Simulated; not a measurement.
# CaFe2As2: which magnetic order is lowest

Does CaFe2As2 prefer parallel or opposed moments?

Program: an electronic-structure code. Level of theory: PBE; plane-wave spin-polarised DFT, collinear, default PAW files, self-consistent single point. Results are calculated unless marked as measured.

Experimental background.

“Low energy spin dynamics in the antiferromagnetic phase of CaFe2As2” (2009, arxiv:0902.4492) quotes from earlier work for CaFe2As2, orthorhombic, antiferromagnetic (earlier neutron work quoted by the paper): moment (ordered moment per Fe) about 0.8 μB [Literature neutron value, given elsewhere in the paper as roughly 0.8; measured on …].

In doubt: warnings of the run leave room for a lower electronic state (step 4), so energies may not be the lowest and differences between runs may mislead.

### 1. The starting structure

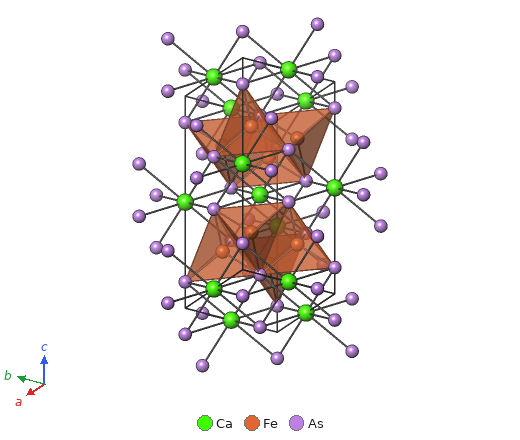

The starting structure, seen from a free direction (calcium green, iron orange, arsenic purple). This picture shows the conventional cell, with its axes. Some periodic images of atoms are drawn too.

As a file:

```cif
data_structure
_symmetry_space_group_name_H-M 'Fmmm'
_symmetry_Int_Tables_number 69
_cell_length_a 5.4880
_cell_length_b 5.4952
_cell_length_c 11.8024
_cell_angle_alpha 90.000
_cell_angle_beta 90.000
_cell_angle_gamma 90.000
_cell_volume 355.93
loop_
_atom_site_label
_atom_site_type_symbol
_atom_site_symmetry_multiplicity
_atom_site_Wyckoff_symbol
_atom_site_fract_x
_atom_site_fract_y
_atom_site_fract_z
_atom_site_occupancy
Ca1 Ca 4 b 0.50000 0.00000 0.00000 1
Fe1 Fe 8 f 0.75000 0.75000 0.25000 1
As1 As 8 i 0.50000 0.00000 0.37624 1
```

### 2. Run 1 (ferro ++)

The density is converged from the given moments; the state reached depends on that start.

All moments start parallel, the simplest order.

Input file input.yaml:

```yaml
crystal:
  lattice:
    - [0.0, 2.7476037344, 5.9011939204]
    - [2.7440008356, 0.0, 5.9011939204]
    - [2.7440008356, 2.7476037344, 0.0]
  atoms:
    - { symbol: Ca, position: [0.5, 0.5, 0.5] }
    - { symbol: Fe, position: [0.25, 0.25, 0.25], spin: 2.8 }
    - { symbol: Fe, position: [0.75, 0.75, 0.75], spin: 2.8 }
    - { symbol: As, position: [0.8762355, 0.8762355, 0.1237645] }
    - { symbol: As, position: [0.1237645, 0.1237645, 0.8762355] }
magnetization:
  spin_polarized: true
kpoints:
  mp_grid: { grid: [10, 10, 10] }
hamiltonian:
  xc: pbe
scf:
  occupations: { method: fermi_dirac, width: 0.1 }
checkpoint:
  write: ground.run
  compress: false
  write_wavefunctions: false
  write_every: 100000
```

Command:

```bash
$ dft run input.yaml --threads 4 --pin off --max-ram 8192MiB --backend cpu --events-out ev --progress --plain --runs-dir out
```

Numbers of over 12 decimals in the logs are rounded to 6 here.

The log of the run:

```text
Engine: dft, aarch64-unknown-linux-gnu
Pseudopotentials: kind: paw
Pseudopotential: Ca, paw, valence charge 10, recommended cutoff 420 eV (normal), Ca.paw
Pseudopotential: Fe, paw, valence charge 16, recommended cutoff 420 eV (normal), Fe.paw
Pseudopotential: As, paw, valence charge 15, recommended cutoff 420 eV (normal), As.paw
Functional definition: PBE
  parameter kappa = 0.804
  parameter beta = 0.066725
  exchange = pbe_x(kappa = kappa, mu = beta*pi^2/3)
  correlation = pbe_c(beta = beta)
Crystal: 5 atoms, lattice volume = 88.983 Å³
Basis set: ecut = 420 eV, 1759 PW (Γ)
Bands: 47, of which v1, the nominal top of the filled ones, is band 36 counted from 1 (35 counted from 0)
Symmetry: 8 space group operations
Space group: Fmmm (ITA 69), of the structure as read, at distance tolerance 4.5e-5 Å
Magnetic group: BNS 69.521 (UNI 619), of the structure as read, at distance tolerance 4.5e-5 Å
k-points: 171 of 1000
Non-local potential: Ca, projectors of the file, l = 0: 3, l = 1: 2, l = 2: 2
Non-local potential: Fe, projectors of the file, l = 0: 3, l = 1: 2, l = 2: 3, l = 3: 1
Non-local potential: As, projectors of the file, l = 0: 2, l = 1: 2, l = 2: 3, l = 3: 1
PAW form: soft (Blöchl's): semilocal exchange-correlation on the pseudo side does not see the compensation charge
PAW one-centre angular grid: Ca, 110 points (default); XC on 64 Gauss nodes
PAW one-centre angular grid: Fe, 590 points (default); XC on 64 Gauss nodes
PAW one-centre angular grid: As, 590 points (default); XC on 64 Gauss nodes
Initial density: superposition of atomic densities (chi_scale 0.1, normalization cell, long waves kept (reshape's long-wave potential 0.02 eV rms))
Starting moments: Σ|m| = 5.6 μB on 2 of 5 sites
Initial wavefunctions: pseudopotential atomic-orbital guess
Functional: x = pbe(κ = 0.804, μ = 0.219515), c = pbe(β = 0.066725)
SCF iter   1: F=—  HF=-20491.835408 eV  |F-HF|=—  |Δ(HF+E_count)|=         —  Δρ=3.06e-2 (↑2.64e-2 ↓3.06e-2)  dr2=4.21e0  dr2_m=1.20e-1  M=5.377 μB ∫|m|=5.681 μB  β_m=0.30  ethr=3.10e-3  ⟨swp⟩=7.8  Hψ=67658  notcnv=0  defer=7
Mixer restart at iter 1: flushing history
preconditioner: auto → Kerker (q_TF=auto, 2.634 Å⁻¹)  [metal: Δε(μ)=0.001 eV  Ē_g=6.310 eV  σ=0.100 eV  W_gap=0.00  n_scr=32 (ndim 8)  ℏωp=20.8 eV  f_vac=0.000  D(μ)=3.85/eV (n_scr^D=32)]
spin=Collinear: Kerker preconditioning applied to the charge; magnetization (m = ρ↑ − ρ↓) channel mixes plain (no charge-response kernel on spin).
SCF iter   2: F=—  HF=-20491.684430 eV  |F-HF|=—  |Δ(HF+E_count)|=   1.51e-1  Δρ=1.94e-2 (↑1.78e-2 ↓1.94e-2)  dr2=1.76e0  dr2_m=3.57e-2  M=5.219 μB ∫|m|=5.531 μB  β_m=0.52  ethr=3.10e-3  ⟨swp⟩=2.5  Hψ=21850  notcnv=0  defer=147
SCF iter   3: F=—  HF=-20492.416088 eV  |F-HF|=—  |Δ(HF+E_count)|=   7.32e-1  Δρ=1.17e-2 (↑1.06e-2 ↓1.17e-2)  dr2=3.63e-1  dr2_m=5.49e-2  M=4.896 μB ∫|m|=5.249 μB  β_m=0.69  ethr=2.44e-3  ⟨swp⟩=3.1  Hψ=28032  notcnv=0  defer=149
SCF iter   4: F=—  HF=-20492.475831 eV  |F-HF|=—  |Δ(HF+E_count)|=   5.97e-2  Δρ=1.10e-2 (↑4.17e-3 ↓1.10e-2)  dr2=3.62e-1  dr2_m=1.21e-2  M=4.758 μB ∫|m|=5.125 μB  β_m=0.74  ethr=5.05e-4  ⟨swp⟩=2.4  Hψ=27275  notcnv=0  defer=459
SCF iter   5: F=—  HF=-20492.388966 eV  |F-HF|=—  |Δ(HF+E_count)|=   8.69e-2  Δρ=9.02e-3 (↑5.15e-3 ↓9.02e-3)  dr2=1.50e-1  dr2_m=4.97e-3  M=4.735 μB ∫|m|=5.108 μB  β_m=0.61  ethr=5.02e-4  ⟨swp⟩=3.0  Hψ=25397  notcnv=0  defer=459
SCF iter   6: F=—  HF=-20492.435094 eV  |F-HF|=—  |Δ(HF+E_count)|=   4.61e-2  Δρ=4.73e-3 (↑1.51e-3 ↓4.73e-3)  dr2=2.59e-2  dr2_m=3.47e-3  M=4.799 μB ∫|m|=5.167 μB  β_m=0.81  ethr=2.08e-4  ⟨swp⟩=2.0  Hψ=24208  notcnv=0  defer=475
SCF iter   7: F=—  HF=-20492.446585 eV  |F-HF|=—  |Δ(HF+E_count)|=   1.15e-2  Δρ=1.11e-3 (↑1.11e-3 ↓6.66e-4)  dr2=3.85e-3  dr2_m=6.93e-5  M=4.862 μB ∫|m|=5.233 μB  β_m=0.72  ethr=3.59e-5  ⟨swp⟩=2.5  Hψ=31021  notcnv=0  defer=475
SCF iter   8: F=—  HF=-20492.445655 eV  |F-HF|=—  |Δ(HF+E_count)|=   9.30e-4  Δρ=5.90e-4 (↑5.90e-4 ↓5.64e-4)  dr2=1.34e-3  dr2_m=3.08e-6  M=4.872 μB ∫|m|=5.245 μB  β_m=0.83  ethr=5.34e-6  ⟨swp⟩=2.0  Hψ=19694  notcnv=0  defer=475
SCF iter   9: F=—  HF=-20492.445525 eV  |F-HF|=—  |Δ(HF+E_count)|=   1.29e-4  Δρ=1.03e-4 (↑9.01e-5 ↓1.03e-4)  dr2=1.07e-5  dr2_m=5.78e-6  M=4.879 μB ∫|m|=5.253 μB  β_m=0.91  ethr=1.86e-6  ⟨swp⟩=2.0  Hψ=18425  notcnv=0  defer=473
SCF iter  10: F=—  HF=-20492.445529 eV  |F-HF|=—  |Δ(HF+E_count)|=   3.66e-6  Δρ=3.75e-5 (↑2.16e-5 ↓3.75e-5)  dr2=1.48e-6  dr2_m=5.41e-7  M=4.880 μB ∫|m|=5.255 μB  β_m=0.96  ethr=1.49e-8  ⟨swp⟩=2.0  Hψ=24720  notcnv=0  defer=473
SCF iter  11: F=—  HF=-20492.445530 eV  |F-HF|=—  |Δ(HF+E_count)|=   5.57e-7  Δρ=1.35e-5 (↑6.72e-6 ↓1.35e-5)  dr2=3.12e-7  dr2_m=5.50e-8  M=4.880 μB ∫|m|=5.254 μB  β_m=0.98  ethr=2.05e-9  ⟨swp⟩=2.0  Hψ=23435  notcnv=0  defer=473
SCF iter  12: F=—  HF=-20492.445530 eV  |F-HF|=—  |Δ(HF+E_count)|=   5.54e-8  Δρ=1.17e-5 (↑5.97e-6 ↓1.17e-5)  dr2=2.94e-7  dr2_m=8.07e-9  M=4.880 μB ∫|m|=5.254 μB  β_m=0.96  ethr=4.33e-10  ⟨swp⟩=2.3  Hψ=22347  notcnv=0  defer=473
SCF iter  13: F=—  HF=-20492.445530 eV  |F-HF|=—  |Δ(HF+E_count)|=   1.83e-8  Δρ=1.36e-6 (↑1.36e-6 ↓1.08e-6)  dr2=3.08e-9  dr2_m=7.84e-10  M=4.880 μB ∫|m|=5.254 μB  β_m=0.98  ethr=4.09e-10  ⟨swp⟩=2.0  Hψ=18799  notcnv=0  defer=473
SCF iter  14: F=-20492.445530 eV  HF=-20492.445530 eV  |F-HF|=9.75e-10  |Δ(HF+E_count)|=  5.09e-10  Δρ=5.40e-7 (↑5.32e-7 ↓5.40e-7)  dr2=1.09e-9  dr2_m=3.57e-12  M=4.880 μB ∫|m|=5.254 μB  ethr=4.28e-12  ⟨swp⟩=1.0  Hψ=39197  notcnv=0
SCF 1 converged in 14 iterations: F = -20492.445530 eV  dr2 = 1.09e-9
  greatest PAW one-centre occupation: 1.003 electrons in one spin orbital (limit 2), on the Fe atom at site 2 (counted from 0), in its partial waves of l = 1
SCF converged after 14 iterations
Magnetization: 4.8803 μB (38.4402 up, 33.5598 down)
Absolute magnetization: 5.2592 μB (∫|ρ↑−ρ↓|, with the PAW one-centre terms)
Spin contamination: 0.1797 ħ² per cell (⟨S²⟩ above its minimum at these occupations)
Per-site moments (μB) at R_I (Å): [(0.041177, 1.282287), (2.367807, 1.009527), (2.367807, 1.009527), (-0.023885, 1.009527), (-0.023885, 1.009527)]
Free energy (F): -20492.445530 eV
Harris-Foulkes:  -20492.445530 eV  (|F-HF|=9.75e-10)
Internal energy: -20492.316535 eV  (E = F + TS)
E sigma→0 (E₀):  -20492.381032 eV
Entropy (-TS):   -0.128995 eV (-25.799 meV/atom)
Fermi energy:    12.649863 eV
--- Per-component energies (eV) ---
  E_band       = -1110.270186
  E_kinetic    = 1185.057745
  E_local      = -10047.171529  (includes V_loc(G=0)·N_el)
  E_nonlocal   = -832.306065
  E_hartree    = 4711.748252
  E_xc         = -531.227723
  E_vxc        = -633.155211  (∫ρ·V_xc dr)
  E_paw        = -7266.429685  (= ΣΔE_a)
  E_vpaw       = -206.191019  (= ΣTr[D̂ρ^β])
  E_aug_tail   = 0.001749  (compensation charges beyond the density's cutoff)
  E_ewald      = -7711.989280
  E_smearing   = -0.128995  (= −TS)
  E_closure    = -0.000000  (closes the sum)
  Σ components = -20492.445530   (vs F -20492.445530, Δ=0.00e0)
```

It took 24 s on 4 threads of Arm Neoverse V2, shared host; peak memory 1.1 GiB.

Site moment by atom:

| atom | site moment (μB) |
| --- | --- |
| Ca1 | 0.04 |
| Fe2 | 2.37 |
| Fe3 | 2.37 |
| As4 | -0.02 |
| As5 | -0.02 |

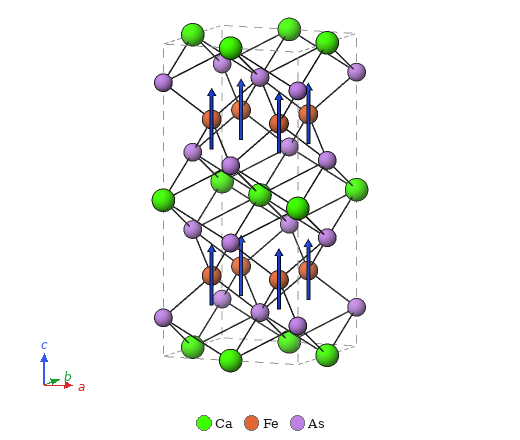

Site moment as arrows, the longest 2.37 μB. Up and down stand for the sign. Arrows give size and sign along the axis of quantisation, drawn up and down the page. Some periodic images of atoms are drawn too.

The run ends ferromagnetic, with moments up to 2.37 μB.

### 3. Order 2, typed as antiferro +−

Now an order with opposed moments, at the same cutoff and smearing.

input.yaml, as its differences from that of step 2:

```diff
@@ -8,3 +8,3 @@
     - { symbol: Fe, position: [0.25, 0.25, 0.25], spin: 2.8 }
-    - { symbol: Fe, position: [0.75, 0.75, 0.75], spin: 2.8 }
+    - { symbol: Fe, position: [0.75, 0.75, 0.75], spin: -2.8 }
     - { symbol: As, position: [0.8762355, 0.8762355, 0.1237645] }
```

The log of the run:

```text
[...]
Crystal: 5 atoms, lattice volume = 88.983 Å³
Basis set: ecut = 420 eV, 1759 PW (Γ)
Bands: 47, of which v1, the nominal top of the filled ones, is band 36 counted from 1 (35 counted from 0)
Symmetry: 4 space group operations
[...]
k-points: 171 of 1000 (time reversal used)
[...]
Starting moments: Σ|m| = 5.6 μB on 2 of 5 sites
Starting magnetic order: antiferromagnet; an inversion exchanges its spin sublattices: spin-degenerate at every k-point
[...]
SCF iter   1: F=—  HF=-20491.554532 eV  |F-HF|=—  |Δ(HF+E_count)|=         —  Δρ=2.62e-2 (↑2.62e-2 ↓2.62e-2)  dr2=3.78e0  dr2_m=4.93e-2  M=0.000 μB ∫|m|=5.174 μB  β_m=0.30  ethr=3.10e-3  ⟨swp⟩=7.3  Hψ=67223  notcnv=0  defer=111
[...]
SCF iter  15: F=-20492.374788 eV  HF=-20492.374788 eV  |F-HF|=1.80e-8  |Δ(HF+E_count)|=  2.98e-10  Δρ=2.98e-6 (↑1.92e-6 ↓2.98e-6)  dr2=1.90e-8  dr2_m=1.81e-9  M=0.000 μB ∫|m|=4.491 μB  ethr=3.84e-11  ⟨swp⟩=1.0  Hψ=46186  notcnv=0
SCF 1 converged in 15 iterations: F = -20492.374788 eV  dr2 = 1.90e-8
[...]
SCF converged after 15 iterations
Magnetization: 0.0000 μB (36.0000 up, 36.0000 down)
Absolute magnetization: 4.4959 μB (∫|ρ↑−ρ↓|, with the PAW one-centre terms)
[...]
Per-site moments (μB) at R_I (Å): [(4.939554259249742e-7, 1.282287), (2.021430, 1.009527), (-2.021418, 1.009527), (-3.5463580554389545e-7, 1.009527), (-3.546358052978115e-7, 1.009527)]
Free energy (F): -20492.374788 eV
[...]
Internal energy: -20492.179537 eV  (E = F + TS)
E sigma→0 (E₀):  -20492.277162 eV
Entropy (-TS):   -0.195251 eV (-39.050 meV/atom)
Fermi energy:    12.731541 eV
[...]
```

The job ended after 52 s (4 threads; peak memory 1.1 GiB).

Site moment by atom:

| atom | site moment (μB) |
| --- | --- |
| Ca1 | 0.00 |
| Fe2 | 2.02 |
| Fe3 | -2.02 |
| As4 | 0.00 |
| As5 | 0.00 |

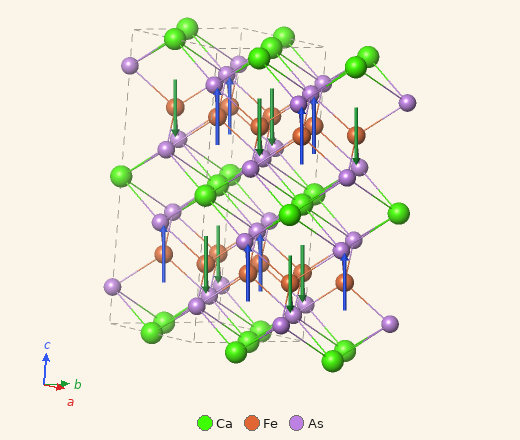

Site moment as arrows, the longest 2.02 μB. Up and down stand for the sign. Arrows give size and sign along the axis of quantisation, drawn up and down the page. The two directions have two colours. 2×1×1 conventional cells are drawn. Some periodic images of atoms are drawn too.

The run ends antiferromagnetic, with moments up to 2.02 μB, 14.1 meV an atom above the first run in free energy.

### 4. Start 3: antiferro q=(1/2,1/2,0) +−+−

Wavevectors q are in fractions of the reciprocal vectors of the first cell as typed.

The cell is doubled to 10 atoms to hold this order.

input.yaml, the sections that differ from step 3:

```yaml
crystal:
  lattice:
    - [0.0, 5.4952074688, 11.8023878408]
    - [2.7440008356, 2.7476037344, 11.8023878408]
    - [2.7440008356, 2.7476037344, 0.0]
  atoms:
    - { symbol: Ca, position: [0.0, 0.5, 0.5] }
    - { symbol: Ca, position: [0.5, 0.5, 0.5] }
    - { symbol: Fe, position: [0.0, 0.25, 0.25], spin: 2.8 }
    - { symbol: Fe, position: [0.5, 0.25, 0.25], spin: -2.8 }
    - { symbol: Fe, position: [0.0, 0.75, 0.75], spin: 2.8 }
    - { symbol: Fe, position: [0.5, 0.75, 0.75], spin: -2.8 }
    - { symbol: As, position: [0.0, 0.8762355, 0.1237645] }
    - { symbol: As, position: [0.5, 0.8762355, 0.1237645] }
    - { symbol: As, position: [0.0, 0.1237645, 0.8762355] }
    - { symbol: As, position: [0.5, 0.1237645, 0.8762355] }
kpoints:
  mp_grid: { grid: [5, 10, 10] }
# magnetization, hamiltonian, scf, checkpoint: as in step 3
```

The log of the run:

```text
[...]
Crystal: 10 atoms, lattice volume = 177.966 Å³
Basis set: ecut = 420 eV, 3519 PW (Γ)
Bands: 94, of which v1, the nominal top of the filled ones, is band 72 counted from 1 (71 counted from 0)
Symmetry: 8 space group operations
[...]
k-points: 93 of 500
[...]
Starting moments: Σ|m| = 11.2 μB on 4 of 10 sites
[...]
Free energy (F): -40984.708821 eV
[...]
Internal energy: -40984.301547 eV  (E = F + TS)
E sigma→0 (E₀):  -40984.505184 eV
Entropy (-TS):   -0.407275 eV (-40.727 meV/atom)
Fermi energy:    12.670730 eV
[...]
[key lines of the parts left out:]
SCF converged after 13 iterations
Magnetization: 0.0000 μB (72.0000 up, 72.0000 down)
```

Elapsed: 44 s, on 4 threads; peak memory 2.1 GiB.

Site moment by atom:

| atom | site moment (μB) |
| --- | --- |
| Ca1 | 0.00 |
| Ca2 | 0.00 |
| Fe3 | 2.03 |
| Fe4 | -2.03 |
| Fe5 | 2.03 |
| Fe6 | -2.03 |
| As7 | 0.00 |
| As8 | 0.00 |
| As9 | 0.00 |
| As10 | 0.00 |

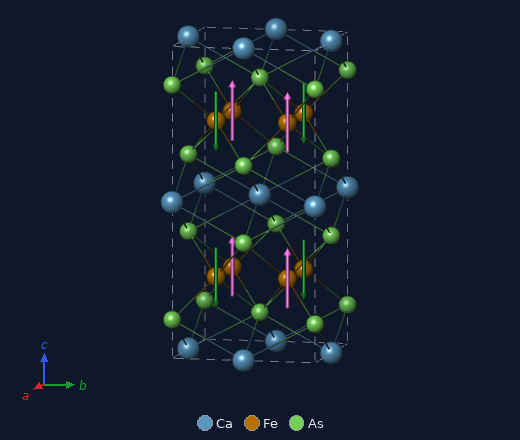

Site moment as arrows, the longest 2.03 μB. Up and down stand for the sign. Arrows give size and sign along the axis of quantisation, drawn up and down the page. The two directions have two colours. Some periodic images of atoms are drawn too.

The run ends antiferromagnetic, with moments up to 2.03 μB, 18.2 meV an atom above the first run in free energy.

### 5. Order 4, typed as antiferro q=(1/2,0,1/2) +−+−

The density is converged from the given moments; the state reached depends on that start.

This order needs a doubled cell of 10 atoms.

This run holds the same structure in another cell (b 12.425 → 6.508 Å, c 3.883 → 8.518 Å, α 71.8 → 40.2°, β 72.6 → 25.8°, γ 17.4 → 34.7°).

input.yaml, the sections that differ from step 4:

```yaml
crystal:
  lattice:
    - [0.0, 5.4952074688, 11.8023878408]
    - [2.7440008356, 0.0, 5.9011939204]
    - [2.7440008356, 5.4952074688, 5.9011939204]
  atoms:
    - { symbol: Ca, position: [0.0, 0.5, 0.5] }
    - { symbol: Ca, position: [0.5, 0.5, 0.5] }
    - { symbol: Fe, position: [0.0, 0.25, 0.25], spin: 2.8 }
    - { symbol: Fe, position: [0.5, 0.25, 0.25], spin: -2.8 }
    - { symbol: Fe, position: [0.0, 0.75, 0.75], spin: 2.8 }
    - { symbol: Fe, position: [0.5, 0.75, 0.75], spin: -2.8 }
    - { symbol: As, position: [0.3762355, 0.8762355, 0.1237645] }
    - { symbol: As, position: [0.8762355, 0.8762355, 0.1237645] }
    - { symbol: As, position: [0.6237645, 0.1237645, 0.8762355] }
    - { symbol: As, position: [0.1237645, 0.1237645, 0.8762355] }
# magnetization, kpoints, hamiltonian, scf, checkpoint: as in step 4
```

The log of the run:

```text
[...]
Free energy (F): -40985.213598 eV
[...]
Internal energy: -40985.042435 eV  (E = F + TS)
E sigma→0 (E₀):  -40985.128017 eV
Entropy (-TS):   -0.171163 eV (-17.116 meV/atom)
Fermi energy:    12.653879 eV
[...]
[key lines of the parts left out:]
SCF converged after 14 iterations
Magnetization: 0.0000 μB (72.0000 up, 72.0000 down)
```

Run time: 41 s. Hardware: 4 threads; peak memory 2 GiB.

The run ends antiferromagnetic, with moments up to 2.22 μB, 32.3 meV an atom below the first run in free energy.

[end of part 1 of 2]

[Logs and program files are shortened in this print: banners, set-up blocks, solver, clock and traceback lines can be left out without a mark of their own.]

[Logs are printed without paths, hosts, clocks, repeated set-up lines and the standing remarks that a program may print on its own settings, such as how far it seeks lower states.]

[Hosts, paths, dates, database ids (printed as entryN), source tags and the programs' standing remarks are cut or masked in the printed files.]

[Where a cell is said to come from a database of computed structures, the database is the Materials Project.]
